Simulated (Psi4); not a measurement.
# B3LYP/6-31G(d) (Cartesian functions) run of C4H8 (isobutene)

What is the vertical singlet–triplet gap of C4H8 (isobutene) at B3LYP/6-31G* (Cartesian functions)? 

The calculation is run with Psi4 1.11.

**Measured values to compare with.**

From NIST CCCBDB, for the gas: dipole moment 0.5 D.

How close the calculation comes is told below.

## Step 1: The system as given

The species is C4H8 (12 atoms), meant as a singlet with charge 0. As SMILES, `C=C(C)C`. The shape is that of a PBE0-D4/def2-TZVP optimisation.

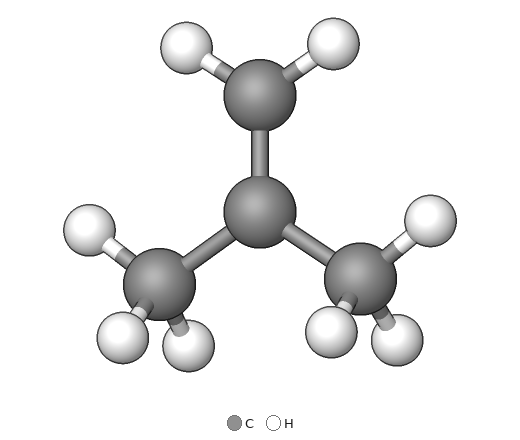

Viewed from a chosen angle; carbon grey, hydrogen white.

## Step 2: The energy at B3LYP/6-31G(d) (Cartesian functions)

Contents of c4h8.dat:

```
memory 2.2 GB

molecule {
  0 1
  C     -0.574120     1.411480    -0.250890
  C     -0.080110     0.196690    -0.034980
  C      0.052960    -0.375770     1.340390
  C      0.379100    -0.686080    -1.151630
  H     -0.665480     1.815140    -1.253360
  H     -0.904100     2.041770     0.567700
  H     -0.516670    -1.306910     1.430310
  H     -0.299190     0.318290     2.104310
  H      1.096630    -0.627710     1.556930
  H     -0.178340    -1.628870    -1.155760
  H      0.254300    -0.208180    -2.123920
  H      1.435040    -0.949860    -1.029100
  symmetry c1
  no_reorient
  no_com
}

set basis 6-31G*
set reference rks
set puream false
set e_convergence 1e-09
set d_convergence 1e-08
set scf_type pk
set dft_radial_points 99
set dft_spherical_points 590

energy('b3lyp')
```

The run is started by

```console
$ psi4 -i c4h8.dat -o c4h8.out -n 1
```

c4h8.out:

```text
[...]
  Running in c1 symmetry.
[...]
  Nuclear repulsion =  120.176034512544106
[...]
  Multiplicity = 1
[...]
  Nalpha       = 16
  Nbeta        = 16
[...]
    Number of basis functions: 76
[...]
   @RKS iter   1:  -156.85801029866212   -3.00001e-01   1.08251e-02 ADIIS/DIIS
[...]
   @RKS iter  10:  -157.22690766214808   -9.52127e-12   6.76392e-09 DIIS
[...]
    Orbital Energies [Eh]
    ---------------------
    Doubly Occupied:
       1A    -10.188048     2A    -10.175820     3A    -10.175808
       4A    -10.163735     5A     -0.804182     6A     -0.690827
       7A     -0.675906     8A     -0.519990     9A     -0.449964
      10A     -0.441318    11A     -0.430050    12A     -0.383813
      13A     -0.368198    14A     -0.361196    15A     -0.335606
      16A     -0.239719
[...]
  @RKS Final Energy:  -157.22690766214808
   => Energetics <=
    Nuclear Repulsion Energy =            120.1760345125441063
    One-Electron Energy =                -447.6305513795244906
    Two-Electron Energy =                 190.2053208763483099
    DFT Exchange-Correlation Energy =     -19.9777116715160155
    Empirical Dispersion Energy =           0.0000000000000000
    VV10 Nonlocal Energy =                  0.0000000000000000
    Total Energy =                       -157.2269076621480792
[...]
 Multipole Moments:
 ------------------------------------------------------------------------------------
     Multipole            Electronic (a.u.)      Nuclear  (a.u.)        Total (a.u.)
 ------------------------------------------------------------------------------------
 L = 1.  Multiply by 2.5417464519 to convert [e a0] to [Debye]
 Dipole X            :          2.1747087           -2.0991645            0.0755442
 Dipole Y            :         -5.3480236            5.1619570           -0.1860666
 Dipole Z            :          0.9506106           -0.9175565            0.0330541
 Magnitude           :                                                    0.2035198
[...]
```

Wall time 16 s (1 thread of Intel Xeon Platinum 8488C (Sapphire Rapids), shared host); peak memory 1.6 GiB.

## Step 3: The triplet, same level

Contents of run.py:

```python
import psi4

psi4.set_memory('2200 MB')
psi4.set_num_threads(1)
psi4.set_output_file('run.log', False)

geom = psi4.geometry("""
0 3
C     -1.08492956     2.66731063    -0.47411339
C     -0.15138596     0.37169023    -0.06610262
C      0.10007990    -0.71010239     2.53297000
C      0.71639517    -1.29650330    -2.17626530
H     -1.25757494     3.43011748    -2.36850714
H     -1.70850139     3.85838611     1.07279752
H     -0.97636480    -2.46970197     2.70289417
H     -0.56538716     0.60148093     3.97656958
H      2.07233036    -1.18619999     2.94217130
H     -0.33701376    -3.07811819    -2.18406987
H      0.48055735    -0.39340318    -4.01362711
H      2.71183258    -1.79497526    -1.94471715
units au
symmetry c1
no_reorient
no_com
""")

psi4.set_options({
    'basis': '6-31G*',
    'reference': 'uks',
    'puream': False,
    'e_convergence': 1e-09,
    'd_convergence': 1e-08,
    'scf_type': 'pk',
    'dft_radial_points': 99,
    'dft_spherical_points': 590,
    'maxiter': 100,
})

result, w = psi4.energy('b3lyp', molecule=geom, return_wfn=True)
psi4.oeprop(w, 'WIBERG_LOWDIN_INDICES', 'LOWDIN_CHARGES', 'MULLIKEN_CHARGES')
print(f'b3lyp energy: {result:.10f} Eh')
for k, v in sorted(psi4.core.scalar_variables().items()):
    print(f'{k:45s} {v:18.10f}')
```

The run is started by

```console
$ python run.py
```

run.log:

```text
[...]
  Running in c1 symmetry.
[...]
  Nuclear repulsion =  120.176034527962145
[...]
  Multiplicity = 3
[...]
  Nalpha       = 17
  Nbeta        = 15
[...]
    Number of basis functions: 76
[...]
   @UKS iter   1:  -156.69209596868279   -1.34087e-01   1.07298e-02 DIIS/ADIIS
[...]
   @UKS iter  12:  -157.06166472940029   -4.60432e-12   5.03780e-09 DIIS
[...]
   @S^2 Observed:                2.006704923E+00
[...]
    Orbital Energies [Eh]
    ---------------------
    Alpha Occupied:
       1A    -10.175707     2A    -10.173359     3A    -10.173337
       4A    -10.172163     5A     -0.822381     6A     -0.693277
       7A     -0.689156     8A     -0.531345     9A     -0.459010
      10A     -0.442921    11A     -0.440244    12A     -0.383712
      13A     -0.370259    14A     -0.367847    15A     -0.334818
      16A     -0.298979    17A     -0.076520
    Alpha Virtual:
      18A      0.095532    19A      0.138081    20A      0.147477
      21A      0.158131    22A      0.171233    23A      0.173679
      24A      0.187258    25A      0.220561    26A      0.226726
[...]
  @UKS Final Energy:  -157.06166472940029
   => Energetics <=
    Nuclear Repulsion Energy =            120.1760345279621447
    One-Electron Energy =                -447.4241331371232491
    Two-Electron Energy =                 190.2079226972620063
    DFT Exchange-Correlation Energy =     -20.0214888175012042
    Empirical Dispersion Energy =           0.0000000000000000
    VV10 Nonlocal Energy =                  0.0000000000000000
    Total Energy =                       -157.0616647294002917
[...]
 Multipole Moments:
 ------------------------------------------------------------------------------------
     Multipole            Electronic (a.u.)      Nuclear  (a.u.)        Total (a.u.)
 ------------------------------------------------------------------------------------
 L = 1.  Multiply by 2.5417464519 to convert [e a0] to [Debye]
 Dipole X            :          2.1285208           -2.0991645            0.0293564
 Dipole Y            :         -5.2345572            5.1619569           -0.0726002
 Dipole Z            :          0.9304393           -0.9175566            0.0128827
 Magnitude           :                                                    0.0793634
[...]
  Mulliken Charges: (a.u.)
   Center  Symbol    Alpha    Beta     Spin     Total
       1     C     3.73792  2.62638  1.11155 -0.36430
       2     C     3.37580  2.42525  0.95055  0.19895
       3     C     3.20911  3.29437 -0.08526 -0.50348
       4     C     3.20911  3.29437 -0.08526 -0.50348
       5     H     0.40286  0.45908 -0.05622  0.13805
       6     H     0.40286  0.45908 -0.05622  0.13805
       7     H     0.45163  0.39697  0.05466  0.15140
       8     H     0.42787  0.42681  0.00106  0.14532
       9     H     0.45166  0.39695  0.05471  0.15138
      10     H     0.45164  0.39697  0.05467  0.15139
      11     H     0.42787  0.42681  0.00106  0.14532
[...]
```

The script printed:

```text
b3lyp energy: -157.0616647294 Eh
CURRENT ENERGY                                   -157.0616647294
CURRENT REFERENCE ENERGY                         -157.0616647294
DD SOLVATION ENERGY                                 0.0000000000
DFT FUNCTIONAL TOTAL ENERGY                      -157.0616647294
DFT TOTAL ENERGY                                 -157.0616647294
DFT VV10 ENERGY                                     0.0000000000
DFT XC ENERGY                                     -20.0214888175
GRID ELECTRONS ALPHA                               16.9999999700
GRID ELECTRONS BETA                                14.9999998854
GRID ELECTRONS TOTAL                               31.9999998554
NUCLEAR REPULSION ENERGY                          120.1760345280
ONE-ELECTRON ENERGY                              -447.4241331371
PCM POLARIZATION ENERGY                             0.0000000000
PE ENERGY                                           0.0000000000
SCF ITERATION ENERGY                             -157.0616647294
SCF ITERATIONS                                     12.0000000000
SCF TOTAL ENERGY                                 -157.0616647294
TWO-ELECTRON ENERGY                               190.2079226973
XC GRID RADIAL POINTS                              99.0000000000
XC GRID SPHERICAL POINTS                          590.0000000000
XC GRID TOTAL POINTS                           655269.0000000000
```

Run time: 29 s. Hardware: 1 thread of Intel Xeon Platinum 8488C (Sapphire Rapids), shared host; peak memory 1.6 GiB.

## Step 4: Results

At B3LYP/6-31G* (Cartesian functions):

```
                                        quantity          value
                           singlet: total energy  -157.22691 Eh
                          singlet: dipole moment         0.52 D
                            singlet: HOMO energy       -6.52 eV
                            singlet: LUMO energy        0.90 eV
                          singlet: HOMO–LUMO gap        7.43 eV
                           triplet: total energy  -157.06166 Eh
                          triplet: dipole moment         0.20 D
     triplet: HOMO energy (highest over α and β)       -2.08 eV
                                   triplet: ⟨S²⟩          2.007
vertical energy of the triplet above the singlet       4.496 eV
```

In words: At this shape the triplet lies 4.50 eV (434 kJ/mol) above the singlet. At B3LYP/6-31G*: The measured dipole moment is 0.50 D (NIST CCCBDB); the computed value is 0.02 D (3 %) too high.
